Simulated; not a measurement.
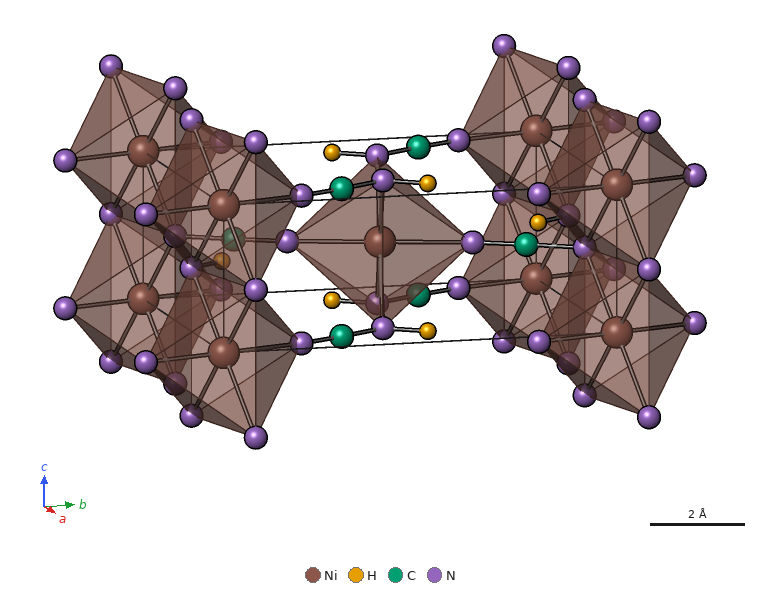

**Figure 1.** The structure (polyhedral view of the cell of the calculation, seen slightly off an axis; polyhedra are completed across the faces of the cell). An atom can appear more than once, as a periodic image.

Run report: NiH$_{2}$C$_{2}$N$_{4}$, field-gradient calculation (part 1 of 2)

- system: NiH$_{2}$C$_{2}$N$_{4}$ (Pnnm, 18 atoms in the cell)
- method: DFT, LDA, plane-wave PAW, default files, scalar-relativistic, spin-polarised

It belongs to a series of runs on one base structure; here: functional LDA at the relaxed positions. Figures and captions count atoms from 1; the log counts them from 0 in places.

### The input
```yaml
crystal:
  lattice:
    - [6.457, 0.0, 0.0]
    - [0.0, 8.768, 0.0]
    - [0.0, 0.0, 3.23]
  atoms:
    - { symbol: Ni, position: [0.0, 0.0, 0.0], spin: 2.0 }
    - { symbol: Ni, position: [0.5, 0.5, 0.5], spin: 2.0 }
    - { symbol: H, position: [0.8086789345, 0.5583914942, 0.0] }
    - { symbol: H, position: [0.1913210655, 0.4416085058, 0.0] }
    - { symbol: H, position: [0.3086789345, 0.9416085058, 0.5] }
    - { symbol: H, position: [0.6913210655, 0.0583914942, 0.5] }
    - { symbol: C, position: [0.8239112685, 0.3362109345, 0.0] }
    - { symbol: C, position: [0.1760887315, 0.6637890655, 0.0] }
    - { symbol: C, position: [0.3239112685, 0.1637890655, 0.5] }
    - { symbol: C, position: [0.6760887315, 0.8362109345, 0.5] }
    - { symbol: "N", position: [0.2825424557, 0.5372251162, 0.0] }
    - { symbol: "N", position: [0.7174575443, 0.4627748838, 0.0] }
    - { symbol: "N", position: [0.7825424557, 0.9627748838, 0.5] }
    - { symbol: "N", position: [0.2174575443, 0.0372251162, 0.5] }
    - { symbol: "N", position: [0.0926836217, 0.7831482788, 0.0] }
    - { symbol: "N", position: [0.9073163783, 0.2168517212, 0.0] }
    - { symbol: "N", position: [0.5926836217, 0.7168517212, 0.5] }
    - { symbol: "N", position: [0.4073163783, 0.2831482788, 0.5] }
magnetization:
  spin_polarized: true
kpoints:
  mp_grid: { grid: [5, 3, 9] }
scf:
  occupations: { method: fermi_dirac, width: 0.02 }
hamiltonian:
  xc: lda
  pseudopotentials: { kind: paw }
output:
  forces: true
  stress: true
  populations: true
  efg:
    quadrupole_moments_barn: { Ni: 0.162, H: 0.00285783, "N": 0.02044 }
    contact_densities: true
  write_density: true
  write_potential: true
  elf: true
  volumetric_format: npy
```

Command:
```bash
dft run input.yaml --threads 2 --pin off --max-ram 5120MiB --backend cpu --events-out ev --progress --plain --runs-dir out
```

### The program's output
```
Engine: dft, x86_64-unknown-linux-gnu
Pseudopotentials: kind: paw
Pseudopotential: Ni, paw, valence charge 18, recommended cutoff 420 eV (normal), Ni.paw
Pseudopotential: H, paw, valence charge 1, recommended cutoff 420 eV (normal), H.paw
Pseudopotential: C, paw, valence charge 4, recommended cutoff 420 eV (normal), C.paw
Pseudopotential: N, paw, valence charge 5, recommended cutoff 420 eV (normal), N.paw
Functional definition: SPW92
  exchange = slater_x
  correlation = pw_c
Crystal: 18 atoms, lattice volume = 182.866 Å³
Basis set: ecut = 420 eV, 3555 PW (Γ)
Bands: 68, of which v1, the nominal top of the filled ones, is band 48 counted from 1 (47 counted from 0)
Symmetry: 8 space group operations
Space group: Pnnm (ITA 58), of the structure as read, at distance tolerance 5.7e-5 Å
Magnetic group: BNS 58.393 (UNI 491), of the structure as read, at distance tolerance 5.7e-5 Å
k-points: 30 of 135
Non-local potential: Ni, projectors of the file, l = 0: 3, l = 1: 2, l = 2: 3, l = 3: 1
Non-local potential: H, projectors of the file, l = 0: 2, l = 1: 1
Non-local potential: C, projectors of the file, l = 0: 2, l = 1: 2, l = 2: 1
Non-local potential: N, projectors of the file, l = 0: 2, l = 1: 2, l = 2: 1
PAW form: soft (Blöchl's): semilocal exchange-correlation on the pseudo side does not see the compensation charge
PAW frozen core: Ni, regenerated for the run's functional, and the local potential with it (the file was generated under x = pbe(κ = 0.804, μ = 0.2195149727645171), c = pbe(β = 0.06672455060314922))
PAW frozen core: C, regenerated for the run's functional, and the local potential with it (the file was generated under x = pbe(κ = 0.804, μ = 0.2195149727645171), c = pbe(β = 0.06672455060314922))
PAW frozen core: N, regenerated for the run's functional, and the local potential with it (the file was generated under x = pbe(κ = 0.804, μ = 0.2195149727645171), c = pbe(β = 0.06672455060314922))
PAW one-centre angular grid: Ni, 590 points (default); XC on 64 Gauss nodes
PAW one-centre angular grid: H, 110 points (default); XC on 64 Gauss nodes
PAW one-centre angular grid: C, 110 points (default); XC on 64 Gauss nodes
PAW one-centre angular grid: N, 110 points (default); XC on 64 Gauss nodes
Initial density: superposition of atomic densities (chi_scale 0.1, normalization cell, long waves kept (reshape's long-wave potential 0.20 eV rms))
Starting moments: Σ|m| = 4 μB on 2 of 18 sites
Initial wavefunctions: pseudopotential atomic-orbital guess
Functional: x = slater, c = lda
SCF iter   1: F=—  HF=-15578.538108 eV  |F-HF|=—  |Δ(HF+E_count)|=         —  Δρ=1.49e-1 (↑6.54e-2 ↓1.49e-1)  dr2=7.08e1  dr2_m=4.96e0  M=2.586 μB ∫|m|=2.597 μB  β_m=0.30  ethr=3.10e-3  ⟨swp⟩=6.0  Hψ=17615  notcnv=0  defer=23
Mixer restart at iter 1: flushing history
preconditioner: auto → Kerker (q_TF=auto, 2.450 Å⁻¹)  [metal: Δε(μ)=0.009 eV  Ē_g=14.042 eV  σ=0.020 eV  W_gap=0.11  n_scr=52 (ndim 8)  ℏωp=24.6 eV  f_vac=0.035  D(μ)=6.63/eV (n_scr^D=52)]
spin=Collinear: Kerker preconditioning applied to the charge; magnetization (m = ρ↑ − ρ↓) channel mixes plain (no charge-response kernel on spin).
SCF iter   2: F=—  HF=-15574.572127 eV  |F-HF|=—  |Δ(HF+E_count)|=    3.97e0  Δρ=4.80e-2 (↑4.34e-2 ↓4.80e-2)  dr2=1.72e1  dr2_m=4.83e-1  M=4.000 μB ∫|m|=4.041 μB  β_m=0.35  ethr=3.10e-3  ⟨swp⟩=3.0  Hψ=9461  notcnv=0  defer=679
preconditioner: auto → Resta (q_TF=auto, 2.450 Å⁻¹)  ε∞=4.2  [insulator: Δε(μ)=0.339 eV  Ē_g=13.778 eV  σ=0.020 eV  W_gap=1.00  n_scr=52 (ndim 8)  ℏωp=24.6 eV  f_vac=0.027  D(μ)=0.00/eV (n_scr^D=0)  ε∞_Penn≈4.2]
spin=Collinear: Resta preconditioning applied to the charge; magnetization (m = ρ↑ − ρ↓) channel mixes plain (no charge-response kernel on spin).
SCF iter   3: F=—  HF=-15570.874659 eV  |F-HF|=—  |Δ(HF+E_count)|=    3.70e0  Δρ=3.15e-2 (↑2.31e-2 ↓3.15e-2)  dr2=7.24e0  dr2_m=1.91e-1  M=4.000 μB ∫|m|=4.080 μB  β_m=0.47  ethr=3.10e-3  ⟨swp⟩=2.0  Hψ=7359  notcnv=0  defer=741
SCF iter   4: F=—  HF=-15568.906160 eV  |F-HF|=—  |Δ(HF+E_count)|=    1.97e0  Δρ=1.07e-2 (↑8.64e-3 ↓1.07e-2)  dr2=7.82e-1  dr2_m=5.80e-3  M=4.000 μB ∫|m|=4.180 μB  β_m=0.55  ethr=3.10e-3  ⟨swp⟩=2.8  Hψ=7062  notcnv=0  defer=740
SCF iter   5: F=—  HF=-15568.720643 eV  |F-HF|=—  |Δ(HF+E_count)|=   1.86e-1  Δρ=1.05e-2 (↑4.06e-3 ↓1.05e-2)  dr2=2.46e-1  dr2_m=2.52e-2  M=4.000 μB ∫|m|=4.211 μB  β_m=0.70  ethr=8.14e-4  ⟨swp⟩=3.1  Hψ=6864  notcnv=0  defer=747
SCF iter   6: F=—  HF=-15568.792146 eV  |F-HF|=—  |Δ(HF+E_count)|=         —  Δρ=7.66e-3 (↑2.05e-3 ↓7.66e-3)  dr2=1.17e-1  dr2_m=1.90e-2  M=4.000 μB ∫|m|=4.206 μB  β_m=0.70  ethr=2.56e-4  ⟨swp⟩=2.9  Hψ=6619  notcnv=0  defer=747
Mixer restart at iter 6: flushing history
SCF iter   7: F=—  HF=-15568.832725 eV  |F-HF|=—  |Δ(HF+E_count)|=   4.06e-2  Δρ=6.20e-3 (↑5.51e-3 ↓6.20e-3)  dr2=1.48e-1  dr2_m=6.67e-4  M=4.000 μB ∫|m|=4.197 μB  β_m=0.54  ethr=1.22e-4  ⟨swp⟩=2.9  Hψ=7686  notcnv=0  defer=747
SCF iter   8: F=—  HF=-15568.790785 eV  |F-HF|=—  |Δ(HF+E_count)|=   4.19e-2  Δρ=2.48e-3 (↑5.85e-4 ↓2.48e-3)  dr2=1.25e-2  dr2_m=2.25e-3  M=4.000 μB ∫|m|=4.203 μB  β_m=0.59  ethr=1.22e-4  ⟨swp⟩=2.5  Hψ=8058  notcnv=0  defer=757
SCF iter   9: F=—  HF=-15568.790664 eV  |F-HF|=—  |Δ(HF+E_count)|=   1.21e-4  Δρ=2.81e-4 (↑2.81e-4 ↓2.66e-4)  dr2=6.96e-4  dr2_m=3.81e-5  M=4.000 μB ∫|m|=4.201 μB  β_m=0.68  ethr=1.30e-5  ⟨swp⟩=2.0  Hψ=5058  notcnv=0  defer=757
SCF iter  10: F=—  HF=-15568.790986 eV  |F-HF|=—  |Δ(HF+E_count)|=   3.22e-4  Δρ=2.41e-4 (↑1.43e-4 ↓2.41e-4)  dr2=2.71e-4  dr2_m=5.96e-6  M=4.000 μB ∫|m|=4.201 μB  β_m=0.84  ethr=7.25e-7  ⟨swp⟩=2.8  Hψ=6119  notcnv=0  defer=757
SCF iter  11: F=—  HF=-15568.791038 eV  |F-HF|=—  |Δ(HF+E_count)|=   5.20e-5  Δρ=1.02e-4 (↑4.93e-5 ↓1.02e-4)  dr2=2.99e-5  dr2_m=1.62e-6  M=4.000 μB ∫|m|=4.201 μB  β_m=0.82  ethr=2.82e-7  ⟨swp⟩=2.0  Hψ=5725  notcnv=0  defer=757
SCF iter  12: F=—  HF=-15568.791042 eV  |F-HF|=—  |Δ(HF+E_count)|=   4.22e-6  Δρ=5.81e-5 (↑2.86e-5 ↓5.81e-5)  dr2=9.80e-6  dr2_m=4.88e-7  M=4.000 μB ∫|m|=4.201 μB  β_m=0.89  ethr=3.11e-8  ⟨swp⟩=2.6  Hψ=6689  notcnv=0  defer=757
SCF iter  13: F=—  HF=-15568.791041 eV  |F-HF|=—  |Δ(HF+E_count)|=   5.34e-7  Δρ=8.30e-6 (↑2.49e-6 ↓8.30e-6)  dr2=1.43e-7  dr2_m=3.43e-8  M=4.000 μB ∫|m|=4.201 μB  β_m=0.94  ethr=1.02e-8  ⟨swp⟩=2.0  Hψ=4660  notcnv=0  defer=757
SCF iter  14: F=—  HF=-15568.791041 eV  |F-HF|=—  |Δ(HF+E_count)|=   1.08e-7  Δρ=2.24e-6 (↑1.37e-6 ↓2.24e-6)  dr2=1.97e-8  dr2_m=4.24e-10  M=4.000 μB ∫|m|=4.201 μB  β_m=0.97  ethr=1.49e-10  ⟨swp⟩=2.0  Hψ=6178  notcnv=0  defer=757
SCF iter  15: F=-15568.791041 eV  HF=-15568.791041 eV  |F-HF|=9.97e-9  |Δ(HF+E_count)|=   1.26e-9  Δρ=2.11e-6 (↑6.38e-7 ↓2.11e-6)  dr2=1.16e-8  dr2_m=9.70e-10  M=4.000 μB ∫|m|=4.201 μB  ethr=2.05e-11  ⟨swp⟩=15.4  Hψ=32388  notcnv=0
SCF 1 converged in 15 iterations: F = -15568.791041 eV  dr2 = 1.16e-8
  greatest PAW one-centre occupation: 1.003 electrons in one spin orbital (limit 2), on the Ni atom at site 0 (counted from 0), in its partial waves of l = 1
```

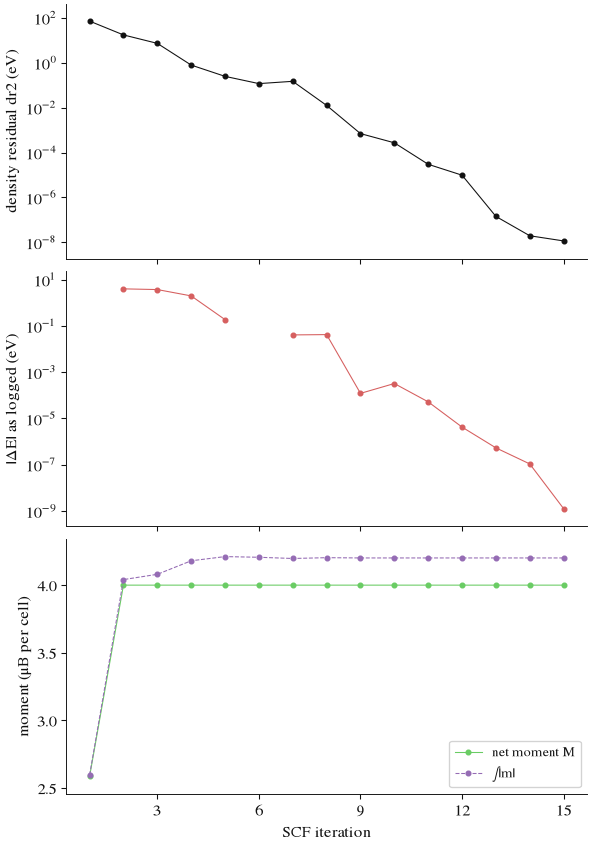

**Figure 2.** Convergence of the self-consistent field: density residual dr2, size of the energy change and magnetic moment against the SCF iteration. The residual falls almost steadily, with no more than small rises. The net moment goes from 2.6 to 4.0 μB per cell.

```
SCF converged after 15 iterations
Magnetization: 4.0000 μB (50.0000 up, 46.0000 down)
Absolute magnetization: 4.2028 μB (∫|ρ↑−ρ↓|, with the PAW one-centre terms)
Spin contamination: 0.0127 ħ² per cell (⟨S²⟩ above its minimum at these occupations)
Per-site moments (μB) at R_I (Å): [(1.4312210135759407, 0.8222426122149563), (1.4312210135759398, 0.8222426122149563), (-0.0014247340757137933, 0.42264620855654966), (-0.0014247340757138863, 0.4226462085565496), (-0.0014247340757138909, 0.4226462085565491), (-0.00142473407571381, 0.4226462085565491), (0.00015712719695903677, 0.4855042521393674), (0.00015712719695905672, 0.4855042521393671), (0.00015712719695908065, 0.4855042521393672), (0.00015712719695906008, 0.4855042521393673), (0.04971439417522019, 0.4226462085565496), (0.04971439417522019, 0.42264620855654966), (0.04971439417522002, 0.4226462085565491), (0.04971439417522012, 0.4226462085565491), (0.05689564626147566, 0.4855042521393671), (0.056895646261475585, 0.4855042521393674), (0.05689564626147564, 0.4855042521393673), (0.05689564626147557, 0.4855042521393672)]
Free energy (F): -15568.791041 eV
Harris-Foulkes:  -15568.791041 eV  (|F-HF|=9.97e-9)
Internal energy: -15568.791041 eV  (E = F + TS)
E sigma→0 (E₀):  -15568.791041 eV
Fermi energy:    4.950249 eV
--- Per-component energies (eV) ---
  E_band       = -1310.088888
  E_kinetic    = 1997.279678
  E_local      = -14809.183048  (includes V_loc(G=0)·N_el)
  E_nonlocal   = 1789.006945
  E_hartree    = 6020.226318
  E_xc         = -847.550275
  E_vxc        = -1079.564968  (∫ρ·V_xc dr)
  E_paw        = -4444.362540  (= ΣΔE_a)
  E_vpaw       = -1248.090316  (= ΣTr[D̂ρ^β])
  E_aug_tail   = -0.003024  (compensation charges beyond the density's cutoff)
  E_ewald      = -5275.965019
  E_core_change = 1.759923  (= ΣΔE_core)
  E_smearing   = -0.000000  (= −TS)
  E_closure    = -0.000000  (closes the sum)
  Σ components = -15568.791041   (vs F -15568.791041, Δ=0.00e0)
--- Forces (eV/Å), atoms counted from 1 ---
  atom   1  Ni     0.00000000    -0.00000000     0.00000000
  atom   2  Ni     0.00000000    -0.00000000     0.00000000
  atom   3  H      0.07220874     0.30422757     0.00000000
  atom   4  H     -0.07220874    -0.30422757     0.00000000
  atom   5  H      0.07220874    -0.30422757     0.00000000
  atom   6  H     -0.07220874     0.30422757     0.00000000
  atom   7  C     -0.18416692     0.04680025     0.00000000
  atom   8  C      0.18416692    -0.04680025     0.00000000
  atom   9  C     -0.18416692    -0.04680025     0.00000000
  atom  10  C      0.18416692     0.04680025     0.00000000
  atom  11  N      0.19114800     0.60787667     0.00000000
  atom  12  N     -0.19114800    -0.60787667     0.00000000
  atom  13  N      0.19114800    -0.60787667     0.00000000
  atom  14  N     -0.19114800     0.60787667     0.00000000
  atom  15  N      0.03838205     0.17081350     0.00000000
  atom  16  N     -0.03838205    -0.17081350     0.00000000
  atom  17  N      0.03838205    -0.17081350     0.00000000
  atom  18  N     -0.03838205     0.17081350     0.00000000
  max |Σ_I F_I| component: 8.33e-17 eV/Å
--- Stress (GPa, compression-positive) ---
       -5.802720       0.000000       0.000000
        0.000000      -9.010360       0.000000
        0.000000       0.000000      -4.350140
  P = ⅓ Tr σ = -6.3877 GPa (-63.877 kbar)
```

Run time: the run behind this (18 atoms in its input) took 1.8 min of wall time on 2 threads of Intel Xeon at 2.5 GHz (Skylake/Cascade Lake), with a peak memory of 0.91 GiB. The host was shared, so the time is rough. The program was a development build.
